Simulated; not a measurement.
# AlH5SSi: one molecule under many settings, part 2 of 2

Gaussian basis; the settings change from run to run. Earlier steps stand in the parts before.

**7. rPW86-PBE/6-31G***

Set apart from the defaults: atoms shaken by 0.08 Å, D3(BJ) dispersion.

The input, in.yaml:

```yaml
crystal:
  periodic: [false, false, false]
  atoms:
    - {symbol: Si, position_ang: [-0.850872, 1.253475, -0.128334]}
    - {symbol: Al, position_ang: [0.899462, -0.410798, 0.150091]}
    - {symbol: S, position_ang: [0.428802, -2.387857, 0.644337]}
    - {symbol: H, position_ang: [-2.245792, 0.580036, 0.317766]}
    - {symbol: H, position_ang: [-1.107849, 1.647272, -1.457280]}
    - {symbol: H, position_ang: [-0.643040, 2.294760, 0.780010]}
    - {symbol: H, position_ang: [2.339677, -0.241532, -0.400111]}
    - {symbol: H, position_ang: [1.550973, -2.742715, 0.474466]}
basis:
  gaussian: {orbitals: "6-31G*"}
hamiltonian: {xc: {name: rPW86-PBE}, dispersion: d3bj}
output: {forces: true}
```

Started as:

```bash
dft run in.yaml --threads 2 --pin off --events-out ev --progress --plain --max-ram 4352MiB
```

The program printed:

```text
Functional definition: rPW86-PBE
  name "rPW86-PBE"
  cite "Murray, Lee & Langreth, J. Chem. Theory Comput. 5, 2754 (2009) doi:10.1021/ct900365q"
  cite "Perdew, Burke & Ernzerhof, Phys. Rev. Lett. 77, 3865 (1996) doi:10.1103/PhysRevLett.77.3865"
  parent pbe
  exchange = rpw86_x
  correlation = pbe_c
848 factors; their error is unknown
mean field evaluation 1: about -25413.1279 eV, gradient 2.3e1 eV
mean field evaluation 2: about -25412.4518 eV, gradient 2.8e1 eV
mean field evaluation 4: about -25415.2185 eV, gradient 1.4e0 eV
mean field evaluation 8: about -25415.1721 eV, gradient 1.3e-1 eV
mean field evaluation 16: about -25415.1721 eV, gradient 1.4e-5 eV
mean field -25415.17213189 eV, -933.9903488244 hartree, gradient 1.4e-5 eV, S^2 0.000000; 0 other end points of the search recorded, 0 dependent functions left out
the calculation of the forces begins
reference -25415.17225026 eV, -933.9903531745 hartree; 24, 24 occupied and 43, 43 virtual orbitals, 848 factors
Total energy: -25415.34115766 eV, -933.9965604072 hartree
Atom 0 at    -0.850872     1.253475    -0.128334 Å, force    -1.592441    -2.991450     1.103021 eV/Å
Atom 1 at     0.899462    -0.410798     0.150091 Å, force    -0.100153     1.529558    -0.801179 eV/Å
Atom 2 at     0.428802    -2.387857     0.644337 Å, force    -6.780731     0.282995     1.546564 eV/Å
Atom 3 at    -2.245792     0.580036     0.317766 Å, force     1.200641     0.558053    -0.311361 eV/Å
Atom 4 at    -1.107849     1.647272    -1.457280 Å, force    -0.093003     0.745439    -1.727388 eV/Å
Atom 5 at    -0.643040     2.294760     0.780010 Å, force     0.265722     1.889165     1.181168 eV/Å
Atom 6 at     2.339677    -0.241532    -0.400111 Å, force     0.730490     0.149733    -0.058665 eV/Å
Atom 7 at     1.550973    -2.742715     0.474466 Å, force     6.369476    -2.163494    -0.932159 eV/Å
Dipole moment:     0.276114     0.100629     0.005690 e Å
```

Wall time 2.4 s (2 threads of Arm Neoverse V2, shared host).

Largest force 6.961 eV/Å, dipole 1.41 D.

**8. MP2/def2-TZVP**

Options: high accuracy.

The input, in.yaml:

```yaml
crystal:
  periodic: [false, false, false]
  atoms:
    - {symbol: Si, position_ang: [-0.986498, 1.184784, -0.127749]}
    - {symbol: Al, position_ang: [0.860799, -0.418721, -0.063015]}
    - {symbol: S, position_ang: [0.374700, -2.449101, 0.581674]}
    - {symbol: H, position_ang: [-2.261088, 0.583826, 0.353021]}
    - {symbol: H, position_ang: [-1.206670, 1.678588, -1.517446]}
    - {symbol: H, position_ang: [-0.688524, 2.373842, 0.721001]}
    - {symbol: H, position_ang: [2.366153, -0.108521, -0.450278]}
    - {symbol: H, position_ang: [1.633230, -2.901697, 0.446892]}
basis:
  gaussian: {orbitals: def2-TZVP}
hamiltonian: {xc: {name: HF}}
correlation: {method: mp2}
accuracy: high
output: {forces: true}
```

Same command.

The program printed:

```text
Functional definition: HF
  name "HF"
  cite "Fock, Z. Phys. 61, 126 (1930) doi:10.1007/BF01340294"
  parent pbe
  exchange = exact_x
  correlation = 0
2554 factors; integrals over basis functions are off by at most 4.9e-9 eV
mean field evaluation 1: about -25341.8059 eV, gradient 1.7e1 eV
mean field evaluation 2: about -25341.9397 eV, gradient 1.7e1 eV
mean field evaluation 4: about -25343.4868 eV, gradient 2.4e0 eV
mean field evaluation 8: about -25343.5223 eV, gradient 1.2e-1 eV
mean field evaluation 16: about -25343.5225 eV, gradient 5.4e-8 eV
mean field -25343.52245317 eV, -931.3572716977 hartree, gradient 5.4e-8 eV, S^2 0.000000; 0 other end points of the search recorded, 0 dependent functions left out
15 core orbitals not correlated: weight in the atoms' cores, before any rotation towards them, 1.000 or more for the frozen orbitals, at most 0.000 for the correlated occupied ones
reference -25343.52245317 eV, -931.3572716977 hartree; 9, 9 occupied and 117, 117 virtual orbitals, 2554 factors
second order -9.92403791 eV of doubles, -0.00000000 eV of singles
the calculation of the forces begins
Total energy: -25353.44649109 eV, -931.7219733642 hartree
Atom 0 at    -0.986498     1.184784    -0.127749 Å, force    -0.183301     0.175236    -0.012181 eV/Å
Atom 1 at     0.860799    -0.418721    -0.063015 Å, force     0.204125     0.013885    -0.044897 eV/Å
Atom 2 at     0.374700    -2.449101     0.581674 Å, force     0.064127    -0.118357     0.019296 eV/Å
Atom 3 at    -2.261088     0.583826     0.353021 Å, force     0.119720     0.049167    -0.043032 eV/Å
Atom 4 at    -1.206670     1.678588    -1.517446 Å, force     0.020949    -0.045589     0.125020 eV/Å
Atom 5 at    -0.688524     2.373842     0.721001 Å, force    -0.025866    -0.108591    -0.075275 eV/Å
Atom 6 at     2.366153    -0.108521    -0.450278 Å, force    -0.107600    -0.008512     0.023656 eV/Å
Atom 7 at     1.633230    -2.901697     0.446892 Å, force    -0.092154     0.042761     0.007412 eV/Å
Dipole moment:     0.204284     0.051429    -0.053758 e Å
```

Run time: 9.5 s. Hardware: 2 threads of Arm Neoverse V2, shared host; peak memory 0.61 GiB.

Largest force 0.254 eV/Å, dipole 1.04 D.

**9. PBE0/aug-cc-pVDZ**

Options: a grid of angular degree 23.

Changes to in.yaml since step 8:

```diff
@@ -12,6 +12,3 @@
 basis:
-  gaussian: {orbitals: def2-TZVP}
-hamiltonian: {xc: {name: HF}}
-correlation: {method: mp2}
-accuracy: high
-output: {forces: true}
+  gaussian: {orbitals: aug-cc-pVDZ, final_grid: {core_spheres: 8, valence_spheres: 7, degree: 23}}
+hamiltonian: {xc: {name: PBE0}}
```

Launched as before.

The program printed:

```text
Functional definition: PBE0
  name "PBE0"
  cite "Adamo & Barone, J. Chem. Phys. 110, 6158 (1999) doi:10.1063/1.478522"
  cite "Perdew, Burke & Ernzerhof, Phys. Rev. Lett. 77, 3865 (1996) doi:10.1103/PhysRevLett.77.3865"
  parent pbe
  parameter a = 0.25
  parameter kappa = 0.804
  parameter beta = 0.06672455060314922
  exchange = (1 - a)*pbe_x(kappa = kappa, mu = beta*pi^2/3) + a*exact_x
  correlation = pbe_c(beta = beta)
1383 factors; their error is unknown
mean field evaluation 1: about -25380.5616 eV, gradient 1.8e1 eV
mean field evaluation 2: about -25381.0619 eV, gradient 1.5e1 eV
mean field evaluation 4: about -25381.7783 eV, gradient 6.9e-1 eV
mean field evaluation 8: about -25381.9601 eV, gradient 1.8e-2 eV
mean field -25381.96011767 eV, -932.7698298139 hartree, gradient 7.8e-5 eV, S^2 0.000000; 0 other end points of the search recorded, 0 dependent functions left out
reference -25381.96017668 eV, -932.7698319826 hartree; 24, 24 occupied and 102, 102 virtual orbitals, 1383 factors
Total energy: -25381.96017668 eV, -932.7698319826 hartree
```

Wall time 1.1 s (2 threads of Arm Neoverse V2, shared host).

**10. B2PLYP/ANO-RCC-VTZP**

Options: multiplicity 3, atoms shaken by 0.03 Å.

The input, in.yaml:

```yaml
crystal:
  periodic: [false, false, false]
  atoms:
    - {symbol: Si, position_ang: [-0.997635, 1.203440, -0.185358]}
    - {symbol: Al, position_ang: [0.856911, -0.387787, -0.041573]}
    - {symbol: S, position_ang: [0.388753, -2.457659, 0.589243]}
    - {symbol: H, position_ang: [-2.225124, 0.522026, 0.356784]}
    - {symbol: H, position_ang: [-1.193181, 1.680413, -1.501077]}
    - {symbol: H, position_ang: [-0.703045, 2.387113, 0.706603]}
    - {symbol: H, position_ang: [2.341425, -0.123545, -0.446796]}
    - {symbol: H, position_ang: [1.602318, -2.892225, 0.458963]}
basis:
  gaussian: {orbitals: ANO-RCC-VTZP}
magnetization: {spin_polarized: true, initial_magnetization: 2}
hamiltonian: {xc: {name: B2PLYP}}
```

Launched as before.

The program printed:

```text
Functional definition: B2PLYP
  name "B2PLYP"
  cite "Grimme, J. Chem. Phys. 124, 034108 (2006) doi:10.1063/1.2148954"
  cite "Becke, Phys. Rev. A 38, 3098 (1988) doi:10.1103/PhysRevA.38.3098"
  cite "Lee, Yang & Parr, Phys. Rev. B 37, 785 (1988) doi:10.1103/PhysRevB.37.785"
  parameter a = 0.53
  parameter c = 0.27
  exchange = (1 - a)*b88_x + a*exact_x
  correlation = (1 - c)*lyp_c + c*(mp2_os + mp2_ss)
1046 factors; integrals over basis functions are off by at most 1.1e-3 eV
mean field evaluation 1: about -25432.5073 eV, gradient 1.2e1 eV
mean field evaluation 2: about -25432.5788 eV, gradient 1.2e1 eV
mean field evaluation 4: about -25433.6918 eV, gradient 1.6e0 eV
mean field evaluation 8: about -25433.7382 eV, gradient 2.3e-1 eV
mean field evaluation 16: about -25433.7413 eV, gradient 6.0e-3 eV
mean field evaluation 32: about -25433.5418 eV, gradient 1.0e0 eV
mean field -25433.74131251 eV, -934.6727536257 hartree, gradient 8.7e-6 eV, S^2 2.005576; 3 other end points of the search recorded, 0 dependent functions left out
15 core orbitals not correlated: weight in the atoms' cores, before any rotation towards them, 1.000 or more for the frozen orbitals, at most 0.000 for the correlated occupied ones
reference -25433.74151219 eV, -934.6727609637 hartree; 10, 8 occupied and 147, 149 virtual orbitals, 1046 factors
second order -12.55127634 eV of doubles, -0.00000000 eV of singles
Total energy: -25437.13035680 eV, -934.7972987061 hartree
Relativity: scalar
```

It took 18 s on 2 threads of Arm Neoverse V2, shared host; peak memory 0.51 GiB.

⟨S²⟩ 2.006.

**11. The runs in one table**

```tsv
level	charge	multiplicity	geometry	functions	energy (eV)	time
CAM-B3LYP/6-31G*	0	1	shaken	67	-25390.944	1.1 s
B97/6-31G*	0	1	relaxed	67	-25387.450	2.4 s
wB97/def2-SVP	0	1	shaken	79	-25381.049	4.5 s
wB97/def2-mTZVP	0	1	relaxed, point charge	81	-25391.567	3.1 s
PBE-QIDH/ANO-RCC-VTZP	0	1	relaxed	172	-25433.997	9 s
rPW86-PBE/6-31G*	0	1	shaken	67	-25415.341	2.4 s
MP2/def2-TZVP	0	1	relaxed	141	-25353.446	9.5 s
PBE0/aug-cc-pVDZ	0	1	relaxed	126	-25381.960	1.1 s
B2PLYP/ANO-RCC-VTZP	0	3	shaken	172	-25437.130	18 s
```

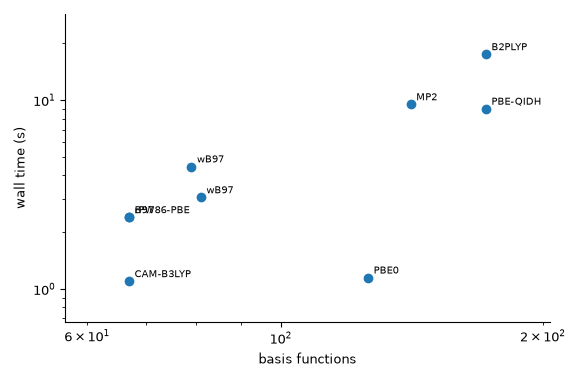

Wall time against the number of basis functions (shared host).

**12. What came out**

What follows sums up all 2 parts.

```
                                         quantity                      value
                                             runs                          9
                                         quickest    CAM-B3LYP/6-31G*, 1.1 s
                                          slowest  B2PLYP/ANO-RCC-VTZP, 18 s
spread of total energies, same state and geometry                    80.6 eV
```

**Reading.** Run time spans a factor of 16, from CAM-B3LYP/6-31G* to B2PLYP/ANO-RCC-VTZP. The jobs differ in tasks and options as well as level. The totals spread over 81 eV; they can't be compared across methods or bases. Some of these runs are scalar-relativistic and others not, which shifts the totals of all-electron atoms past neon by eV; core potentials, where a basis has them, take the core out of the total altogether. At the PBE0-D4/def2-TZVP geometry and in the same state, runs without warnings or point charges leave forces up to 0.25 eV/Å (MP2/def2-TZVP), against 7.0 eV/Å where the atoms were moved.
